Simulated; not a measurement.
# H2 (hydrogen) at wB97M-V/cc-pVTZ

What is the vertical singlet–triplet gap of H2 (hydrogen) at wB97M-V/cc-pVTZ? 

The results are computed with an electronic-structure code.

**What is known from experiment.**

H₂ is two protons held by a single σ bond made of one electron pair, and its light nuclei make zero-point motion and isotopic mass matter in almost every measured energy. Coulomb explosion imaging of a supersonic jet gives an equilibrium distance of 1.34 a.u., from a Morse fit to the measured potential [9]. This is unusually short against the accepted value of about 1.4 a.u. and is a poor test of a calculated bond length.

The strength of the bond has been measured very precisely in D₂. Laser spectroscopy of a supersonic beam gives an adiabatic ionization energy of 124745.39374 ± 0.00003 cm⁻¹ between rovibrational ground levels, and a thermochemical cycle then gives D₀ = 36748.36228 ± 0.00003 cm⁻¹ for the centroid of the N = 0 level [5]. The static well depth of D₂ is greater than D₀ by the zero-point energy, roughly 0.19 eV. The static adiabatic ionization energy lies above the measured one by roughly 0.09 eV, because the ion is more weakly bound and has less zero-point energy.

Rotation of H₂ appears in the Raman spectrum of para-enriched gas at about 3 bar and room temperature, with lines at 355 (J = 0→2), 586 (1→3), 812 (2→4) and 1032 cm⁻¹ (3→5) [6]. High in the ground-state well, the v = 11 levels of H₂ with J = 1, 3, 4 and 5 lie at 32937.7554 ± 0.0016, 33186.4791 ± 0.0016, 33380.1025 ± 0.0033 and 33615.5371 ± 0.0018 cm⁻¹ above v = 0, J = 0; they were extracted from two-photon EF–X transitions using known EF level energies [7]. They test the anharmonic part of the potential, not a harmonic frequency.

Electronic excitation weakens the bond. In VUV absorption of D₂, the B state has its v = 0 and v = 1 levels (J = 0) at 90633.47 and 91575.79 cm⁻¹ above the ground level, each ± 0.03 cm⁻¹ [4], a much smaller vibrational spacing than in the ground state. The C ¹Πᵤ⁻ level with v = 0, J = 1 lies at 99424.672 ± 0.006 cm⁻¹, an earlier laser value quoted in [4]. The Q(1) line of the D–X (0,0) band of D₂ is at 113162.66 ± 0.06 cm⁻¹ [8].

Electron energy loss shows broader envelopes. Fits averaged over beam energies of 14–25 keV put the main excitation peak at 12.67 ± 0.02 eV in H₂ and 12.80 ± 0.04 eV in D₂, for gas at about 30 K [2]. A fit with three excitation peaks at 18.6 keV, on gas with 96 % D₂, gives 11.793 ± 0.020, 12.730 ± 0.005 and 14.875 ± 0.011 eV [3]. The two D₂ values near 12.8 eV are not the same quantity: the first is the only excitation peak in its fit, the second is one of three.

The closed shell interacts only weakly with rare gases. At room temperature, the second virial coefficient of the deuteron shielding of dilute D₂, after subtraction of an estimated bulk susceptibility term, is −0.55 ± 0.20 in He, 0.27 ± 0.09 in Ne and −3.78 ± 0.62 ppm mL/mol in Ar [1]. The Ne value is a small difference of two large terms and is opposite in sign to the calculated −0.38 ppm mL/mol, so its sign is not secure.

Sources

[1] "Weak intermolecular interactions in gas-phase NMR" (2011, arXiv:1107.5261)
[2] "Electron scattering on hydrogen and deuterium molecules at 14-25 keV by the "Troitsk nu-mass" experiment" (2016, arXiv:1603.04243)
[3] "Precision measurement of the electron energy-loss function in tritium and deuterium gas for the KATRIN experiment" (2021, arXiv:2105.06930)
[4] "VUV Fourier-transform absorption study of the Lyman and Werner bands in D2" (2012, arXiv:1204.3024)
[5] "Improved Ionization and Dissociation Energies of the Deuterium Molecule" (2022, arXiv:2202.00532)
[6] "Reconversion of Parahydrogen Gas in Surfactant-Coated Glass NMR Tubes" (2023, doi:10.3390/molecules28052329)
[7] "Precision measurements and test of molecular theory in highly excited vibrational states of H2 (v = 11)" (2016, doi:10.1007/s00340-016-6570-1)
[8] "VUV Spectroscopic Study of the D^1\Pi State of Molecular Deuterium" (2013, arXiv:1301.0415)
[9] "Determination of the He-He, Ne-Ne, Ar-Ar, and H$_{2}$ interaction potential by wave function imaging" (2018, arXiv:1802.02787)

The runs below aren't set against these values.

## Step 1: Starting point

The species is H2 (2 atoms), meant as a singlet with charge 0. SMILES: `[H][H]`. The shape is that of a PBE0-D4/def2-TZVP optimisation.

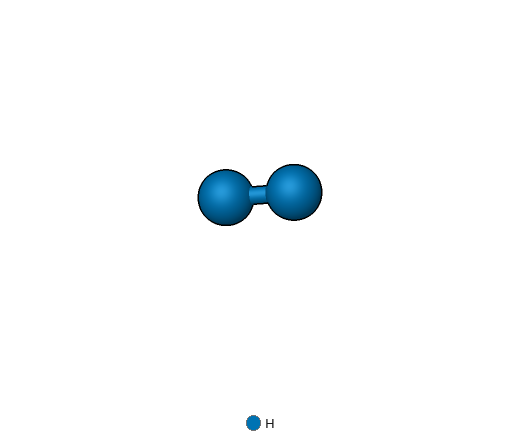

Viewed from a chosen angle; hydrogen blue.

## Step 2: A single-point energy at wB97M-V/cc-pVTZ

The input, in.yaml:

```yaml
crystal:
  periodic: [false, false, false]
  atoms:
    - {symbol: H, position_ang: [0.319300, -0.099200, 0.165500]}
    - {symbol: H, position_ang: [-0.319300, 0.099200, -0.165500]}
basis:
  gaussian:
    orbitals: cc-pVTZ
hamiltonian:
  xc: {name: wB97M-V}
accuracy: high
```

On the command line:

```bash
dft run in.yaml --threads 1 --pin off --max-ram 2610MiB --events-out events.jsonl --progress --plain --runs-dir runs
```

Log:

```text
Warning: RAYON_NUM_THREADS=1 ignored (pool sized by the plan → 1); use --threads N
Functional definition: wB97M-V
  name "wB97M-V"
  parameter omega = 0.3/bohr
  parameter cx = 0.15
  parameter cx01 = 1.007
  parameter cx10 = 0.259
  parameter css00 = 0.443
  parameter css04 = -1.437
  parameter css10 = -4.535
  parameter css20 = -3.390
  parameter css43 = 4.278
  parameter cos00 = 1.000
  parameter cos10 = 1.358
  parameter cos20 = 2.924
  parameter cos21 = -8.812
  parameter cos60 = -1.390
  parameter cos61 = 9.142
  parameter b = 6.0
  parameter c = 0.01
  gx(w, u) = 1 - cx + cx01*u + cx10*w
  gss(w, u) = css00 + css04*u^4 + css10*w + css20*w^2 + css43*w^4*u^3
  gos(w, u) = cos00 + cos10*w + (cos20 + cos21*u)*w^2 + (cos60 + cos61*u)*w^6
  exchange = spin_sum(e_x_unif_sr(omega)*gx(b97_w, b97_u_x)) + cx*exact_x_sr(omega) + exact_x_lr(omega)
  correlation = spin_sum(e_c_pw_mod_same_spin*gss(b97_w, b97_u_same))
      + integral(e_c_pw_mod_opposite_spin*gos(b97_w_opposite, b97_u_opposite)) + vv10(b, c)
315 factors; integrals over basis functions are off by at most 2.9e-9 eV
97 factors; integrals over basis functions are off by at most 1.6e-9 eV
mean field evaluation 1: about -31.5673 eV, gradient 3.8e0 eV
mean field evaluation 2: about -31.5950 eV, gradient 2.7e-1 eV
mean field evaluation 4: about -31.6003 eV, gradient 3.1e-1 eV
mean field evaluation 8: about -31.6009 eV, gradient 9.0e-5 eV
mean field -31.60087152 eV, -1.1613106084 hartree, gradient 1.7e-8 eV, S^2 0.000000; 0 other end points of the search recorded, 0 dependent functions left out
reference -31.60087436 eV, -1.1613107128 hartree; 1, 1 occupied and 27, 27 virtual orbitals, 315 factors
Total energy: -31.60087436 eV, -1.1613107128 hartree
```

It took 1.3 s on 1 thread of Arm Neoverse V1, shared host; peak memory 0.1 GiB.

## Step 3: The triplet, same level

The input, input.yaml:

```yaml
crystal:
  periodic: [false, false, false]
  atoms:
    - {symbol: H, position_ang: [0.319300, -0.099200, 0.165500]}
    - {symbol: H, position_ang: [-0.319300, 0.099200, -0.165500]}
basis:
  gaussian: {orbitals: cc-pVTZ}
magnetization: {spin_polarized: true, initial_magnetization: 2}
hamiltonian: {xc: {name: wB97M-V}}
accuracy: high
```

On the command line:

```bash
dft run input.yaml --threads 1 --pin off --max-ram 2610MiB --events-out events.jsonl --progress --plain --runs-dir runs
```

Log, shortened:

```text
Warning: RAYON_NUM_THREADS=1 ignored (pool sized by the plan → 1); use --threads N
[... 2 set-up lines as earlier in the session ...]
[...]
  gx(w, u) = 1 - cx + cx01*u + cx10*w
  gss(w, u) = css00 + css04*u^4 + css10*w + css20*w^2 + css43*w^4*u^3
  gos(w, u) = cos00 + cos10*w + (cos20 + cos21*u)*w^2 + (cos60 + cos61*u)*w^6
[...]
      + integral(e_c_pw_mod_opposite_spin*gos(b97_w_opposite, b97_u_opposite)) + vv10(b, c)
315 factors; integrals over basis functions are off by at most 2.9e-9 eV
97 factors; integrals over basis functions are off by at most 1.6e-9 eV
[...]
mean field -20.98486222 eV, -0.7711794626 hartree, gradient 4.2e-8 eV, S^2 2.000000; 0 other end points of the search recorded, 0 dependent functions left out
reference -20.98486469 eV, -0.7711795534 hartree; 2, 0 occupied and 26, 28 virtual orbitals, 315 factors
Total energy: -20.98486469 eV, -0.7711795534 hartree
```

It took 2.2 s on 1 thread of Arm Neoverse V1, shared host; peak memory 0.15 GiB.

## Step 4: Results

Level: wB97M-V/cc-pVTZ.

| quantity | value |
| --- | --- |
| singlet: total energy | -1.16131 Eh |
| triplet: total energy | -0.77118 Eh |
| triplet: ⟨S²⟩ | 2.000 |
| vertical energy of the triplet above the singlet | 10.616 eV |

At this shape the triplet lies 10.62 eV (245 kcal/mol) above the singlet.
